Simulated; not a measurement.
# C₃H₈Si₂: single points with varied inputs, part 2 of 2

Gaussian basis; the settings change from run to run. The steps go on from the part before.

### Step 8. rPW86-PBE/def2-mTZVPP

in.yaml

```yaml
crystal:
  periodic: [false, false, false]
  atoms:
    - {symbol: C, position_ang: [-0.518750, 2.141510, 0.927143]}
    - {symbol: C, position_ang: [-0.592557, 1.034781, 0.211857]}
    - {symbol: C, position_ang: [-1.551111, -0.102710, 0.033706]}
    - {symbol: Si, position_ang: [0.033672, -0.201082, -0.978297]}
    - {symbol: Si, position_ang: [1.697882, -1.660698, -0.278906]}
    - {symbol: H, position_ang: [0.336147, 2.805969, 0.856430]}
    - {symbol: H, position_ang: [-1.312485, 2.432273, 1.612611]}
    - {symbol: H, position_ang: [-2.480153, 0.119321, -0.488756]}
    - {symbol: H, position_ang: [-1.692421, -0.774545, 0.878287]}
    - {symbol: H, position_ang: [-0.070770, 0.108647, -2.425513]}
    - {symbol: H, position_ang: [1.601345, -2.965955, -0.986532]}
    - {symbol: H, position_ang: [3.048710, -1.090293, -0.527349]}
    - {symbol: H, position_ang: [1.520891, -1.882217, 1.180320]}
basis:
  gaussian: {orbitals: def2-mTZVPP}
hamiltonian: {xc: {name: rPW86-PBE}}
output: {forces: true}
```

The run is started by

```bash
$ dft run in.yaml --threads 4 --pin off --events-out ev --progress --plain --max-ram 10444MiB
```

Output:

```text
Functional definition: rPW86-PBE
  name "rPW86-PBE"
  cite "Murray, Lee & Langreth, J. Chem. Theory Comput. 5, 2754 (2009) doi:10.1021/ct900365q"
  cite "Perdew, Burke & Ernzerhof, Phys. Rev. Lett. 77, 3865 (1996) doi:10.1103/PhysRevLett.77.3865"
  parent pbe
  exchange = rpw86_x
  correlation = pbe_c
1504 factors; their error is unknown
mean field evaluation 1: about -19003.1570 eV, gradient 8.0e1 eV
mean field evaluation 2: about -18852.3673 eV, gradient 2.0e2 eV
mean field evaluation 4: about -19018.3786 eV, gradient 2.2e1 eV
mean field evaluation 8: about -19019.8429 eV, gradient 5.4e-1 eV
mean field evaluation 16: about -19019.8105 eV, gradient 8.0e-4 eV
mean field -19019.81051674 eV, -698.9651443997 hartree, gradient 2.8e-5 eV, S^2 0.000000; 0 other end points of the search recorded, 0 dependent functions left out
the calculation of the forces begins
reference -19019.81064955 eV, -698.9651492802 hartree; 27, 27 occupied and 124, 124 virtual orbitals, 1504 factors
Total energy: -19019.81064955 eV, -698.9651492802 hartree
Atom 0 at    -0.518750     2.141510     0.927143 Å, force     0.048298     0.381046     0.228179 eV/Å
Atom 1 at    -0.592557     1.034781     0.211857 Å, force    -0.044948    -0.094251    -0.070204 eV/Å
Atom 2 at    -1.551111    -0.102710     0.033706 Å, force    -0.309381    -0.052636     0.122113 eV/Å
Atom 3 at     0.033672    -0.201082    -0.978297 Å, force     0.363129    -0.185460    -0.419033 eV/Å
Atom 4 at     1.697882    -1.660698    -0.278906 Å, force     0.075895    -0.066283    -0.000369 eV/Å
Atom 5 at     0.336147     2.805969     0.856430 Å, force     0.122996     0.128425     0.012014 eV/Å
Atom 6 at    -1.312485     2.432273     1.612611 Å, force    -0.112002     0.067392     0.114929 eV/Å
Atom 7 at    -2.480153     0.119321    -0.488756 Å, force    -0.170354     0.004785    -0.065105 eV/Å
Atom 8 at    -1.692421    -0.774545     0.878287 Å, force    -0.053812    -0.119748     0.117674 eV/Å
Atom 9 at    -0.070770     0.108647    -2.425513 Å, force    -0.015848     0.020895    -0.084646 eV/Å
Atom 10 at     1.601345    -2.965955    -0.986532 Å, force     0.013791    -0.071817    -0.022237 eV/Å
Atom 11 at     3.048710    -1.090293    -0.527349 Å, force     0.075263     0.009555    -0.002546 eV/Å
Atom 12 at     1.520891    -1.882217     1.180320 Å, force     0.006972    -0.021904     0.069232 eV/Å
Dipole moment:    -0.032599    -0.035582     0.005041 e Å
```

Wall time 1.9 s (4 threads, shared host).

Largest force 0.585 eV/Å, dipole 0.23 D.

### Step 9. HF/aug-cc-pVTZ

Edit in.yaml of step 8 so:

```diff
@@ -17,4 +17,4 @@
 basis:
-  gaussian: {orbitals: def2-mTZVPP}
-hamiltonian: {xc: {name: rPW86-PBE}}
+  gaussian: {orbitals: aug-cc-pVTZ}
+hamiltonian: {xc: {name: HF}}
 output: {forces: true}
```

Launched as before.

Output:

```text
Functional definition: HF
  name "HF"
  cite "Fock, Z. Phys. 61, 126 (1930) doi:10.1007/BF01340294"
  parent pbe
  exchange = exact_x
  correlation = 0
2097 factors; their error is unknown
mean field evaluation 1: about -18936.4554 eV, gradient 4.1e1 eV
mean field evaluation 2: about -18940.2439 eV, gradient 2.2e1 eV
mean field evaluation 4: about -18941.6888 eV, gradient 1.6e0 eV
mean field evaluation 8: about -18942.1123 eV, gradient 8.5e-2 eV
mean field -18942.11227589 eV, -696.1097867141 hartree, gradient 1.1e-5 eV, S^2 0.000000; 0 other end points of the search recorded, 0 dependent functions left out
the calculation of the forces begins
reference -18942.11227589 eV, -696.1097867141 hartree; 27, 27 occupied and 395, 395 virtual orbitals, 2097 factors
Total energy: -18942.11227589 eV, -696.1097867141 hartree
Atom 0 at    -0.518750     2.141510     0.927143 Å, force    -0.100636    -0.204149    -0.085696 eV/Å
Atom 1 at    -0.592557     1.034781     0.211857 Å, force     0.351659     0.811914     0.320485 eV/Å
Atom 2 at    -1.551111    -0.102710     0.033706 Å, force    -0.535461    -0.471879    -0.021612 eV/Å
Atom 3 at     0.033672    -0.201082    -0.978297 Å, force    -0.340435     0.268316    -0.204881 eV/Å
Atom 4 at     1.697882    -1.660698    -0.278906 Å, force     0.372758    -0.313778     0.133763 eV/Å
Atom 5 at     0.336147     2.805969     0.856430 Å, force    -0.319280    -0.242556     0.024936 eV/Å
Atom 6 at    -1.312485     2.432273     1.612611 Å, force     0.295840    -0.088353    -0.238343 eV/Å
Atom 7 at    -2.480153     0.119321    -0.488756 Å, force     0.286815    -0.038464     0.221687 eV/Å
Atom 8 at    -1.692421    -0.774545     0.878287 Å, force     0.016235     0.263695    -0.243281 eV/Å
Atom 9 at    -0.070770     0.108647    -2.425513 Å, force     0.046053    -0.049068     0.144071 eV/Å
Atom 10 at     1.601345    -2.965955    -0.986532 Å, force     0.010888     0.115113     0.063232 eV/Å
Atom 11 at     3.048710    -1.090293    -0.527349 Å, force    -0.114868    -0.057816     0.023211 eV/Å
Atom 12 at     1.520891    -1.882217     1.180320 Å, force     0.030433     0.007026    -0.137573 eV/Å
Dipole moment:     0.031486    -0.065243    -0.041091 e Å
```

Run time: 6.5 s. Hardware: 4 threads, shared host; peak memory 2.3 GiB.

Largest force 0.941 eV/Å, dipole 0.40 D.

### Step 10. SVWN5/def2-TZVPD

This run has atoms shaken by 0.08 Å.

in.yaml

```yaml
crystal:
  periodic: [false, false, false]
  atoms:
    - {symbol: C, position_ang: [-0.473931, 2.218495, 0.981546]}
    - {symbol: C, position_ang: [-0.567430, 1.085018, 0.174723]}
    - {symbol: C, position_ang: [-1.662729, -0.229550, -0.052045]}
    - {symbol: Si, position_ang: [0.171378, -0.163495, -1.040033]}
    - {symbol: Si, position_ang: [1.692217, -1.455845, -0.160464]}
    - {symbol: H, position_ang: [0.233089, 2.779193, 0.998843]}
    - {symbol: H, position_ang: [-1.264441, 2.436834, 1.515269]}
    - {symbol: H, position_ang: [-2.508471, 0.250731, -0.526101]}
    - {symbol: H, position_ang: [-1.737561, -0.703398, 0.896394]}
    - {symbol: H, position_ang: [-0.037987, 0.037517, -2.411211]}
    - {symbol: H, position_ang: [1.615049, -2.871201, -0.981533]}
    - {symbol: H, position_ang: [2.929835, -1.161218, -0.477481]}
    - {symbol: H, position_ang: [1.544320, -1.847806, 1.211530]}
basis:
  gaussian: {orbitals: def2-TZVPD}
hamiltonian: {xc: {name: SVWN5}}
```

Launched as before.

Output:

```text
Functional definition: SVWN5
  name "SVWN5"
  cite "Dirac, Proc. Camb. Phil. Soc. 26, 376 (1930) doi:10.1017/S0305004100016108"
  cite "Slater, Phys. Rev. 81, 385 (1951) doi:10.1103/PhysRev.81.385"
  cite "Vosko, Wilk & Nusair, Can. J. Phys. 58, 1200 (1980) doi:10.1139/p80-159"
  exchange = slater_x
  correlation = vwn5_c
1480 factors; their error is unknown
mean field evaluation 1: about -18883.8288 eV, gradient 7.8e1 eV
mean field evaluation 2: about -18782.4179 eV, gradient 1.7e2 eV
mean field evaluation 4: about -18896.4502 eV, gradient 3.5e1 eV
mean field evaluation 8: about -18899.6760 eV, gradient 7.4e-1 eV
mean field evaluation 16: about -18899.6398 eV, gradient 2.0e-3 eV
mean field -18899.63977632 eV, -694.5489511438 hartree, gradient 5.1e-5 eV, S^2 0.000000; 0 other end points of the search recorded, 0 dependent functions left out
reference -18899.63983322 eV, -694.5489532348 hartree; 27, 27 occupied and 242, 242 virtual orbitals, 1480 factors
Total energy: -18899.63983322 eV, -694.5489532348 hartree
```

Wall time 1 s (4 threads, shared host).

### Step 11. All runs side by side

```
                level  charge  multiplicity               geometry  functions  energy (eV)   time
   B2PLYP/aug-cc-pVTZ       0             1                relaxed        422   -19017.379   30 s
       RPBE/def2-TZVP       0             1                relaxed        215   -18996.906  1.4 s
          BLYP/STO-3G       0             1  relaxed, point charge         41   -18769.929  0.4 s
   revPBE0/cc-pVTZ-DK       0             1                relaxed        270   -19026.999    3 s
  B3LYP5/x2c-TZVPPall      -1             2                 scaled        289   -19022.713   13 s
    wB97M-V/def2-SVPD       0             1                 scaled        172   -18981.220   34 s
rPW86-PBE/def2-mTZVPP       0             1                relaxed        151   -19019.811  1.9 s
       HF/aug-cc-pVTZ       0             1                relaxed        422   -18942.112  6.5 s
     SVWN5/def2-TZVPD       0             1                 shaken        269   -18899.640    1 s
```

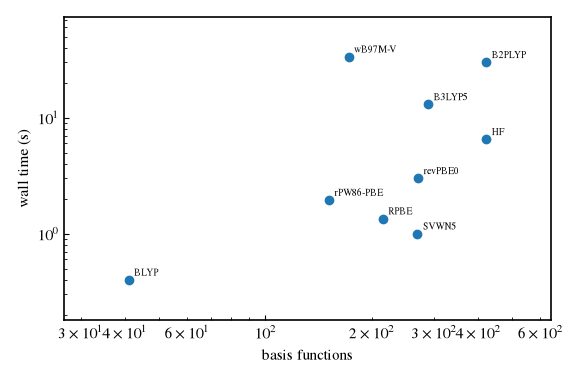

Wall time against the number of basis functions (shared host).

### Step 12. Results

This closing draws on all 2 parts.

| quantity | value |
| --- | --- |
| runs | 9 |
| quickest | BLYP/STO-3G, 0.4 s |
| slowest | wB97M-V/def2-SVPD, 34 s |
| spread of total energies, same state and geometry | 84.9 eV |
| dipole, same state and geometry | 0.19 to 0.40 D |

Run time spans a factor of 84, from BLYP/STO-3G to wB97M-V/def2-SVPD. The jobs differ in tasks and options as well as level. The totals spread over 85 eV; they can't be compared across methods or bases. Some of these runs are scalar-relativistic and others not, which shifts the totals of all-electron atoms past neon by eV; core potentials, where a basis has them, take the core out of the total altogether. At the PBE0-D4/def2-TZVP geometry and in the same state, runs without warnings or point charges leave forces up to 0.94 eV/Å (HF/aug-cc-pVTZ), against 5.7 eV/Å where the atoms were moved.
